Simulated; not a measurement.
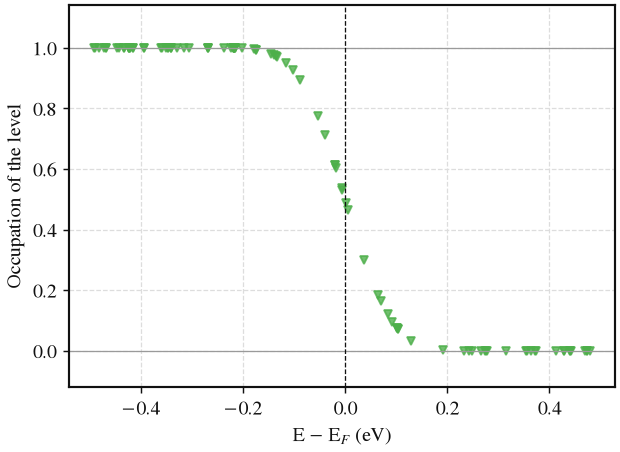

Occupations of the one-electron levels of the k mesh against their energy, from a run on FeCo₃, space group Pm-3m (No. 221), 4 atoms in the cell, with the program.

### Name the smearing function and its width.

Gaussian smearing with a width of 0.1 eV. The occupations stay between 0 and 1 and die off fast, as an error function; the slope at the Fermi level is 1/(√π × width).

Timing: the run behind this (4 atoms in its input) took 13 s on one thread of Arm Neoverse V1. The host was shared with other jobs. The program was a development build.
